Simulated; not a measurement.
# Eu₂TiO₄: which moments are parallel?

Eu₂TiO₄ in the tetragonal space group I4/mmm. Collinear spins, PBEsol+U. Red arrows stand for moments up, blue ones for moments down; the arrows' direction in space is only a way to draw them. Other atoms are drawn small. Thin lines mark a cell that repeats in the calculation.

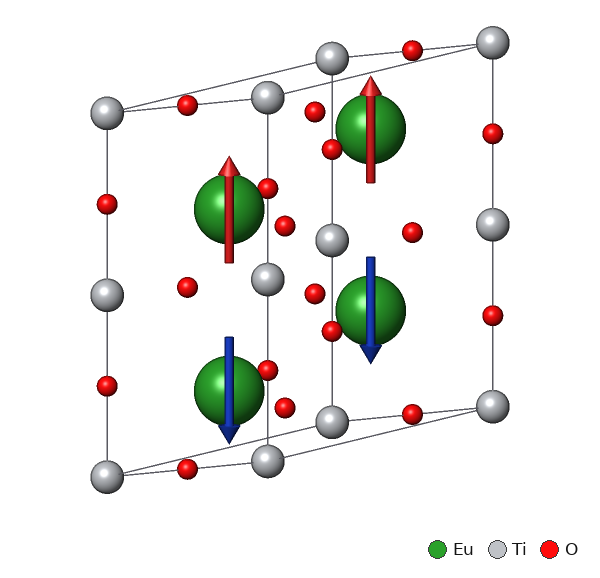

The Eu atoms carry 6.67 μB each, as the program attributes them to the atoms. Counted once each, as many moments point up as down, so the order is antiferromagnetic. Seen from any one Eu atom, the one Eu at 3.56 Å is parallel; of the 4 Eu at 3.79 Å, 2 are parallel and 2 antiparallel; of the 4 Eu at 3.89 Å, 2 are parallel and 2 antiparallel. One run doesn't tell whether another order has a lower energy.

Cost of the run (SCF, PBEsol+U, spin-polarised, Eu2TiO4, 14 atoms, k-mesh 12×6×12, cutoff 420 eV): 5.2 min of wall time on 4 threads of Arm Neoverse V1, shared host.
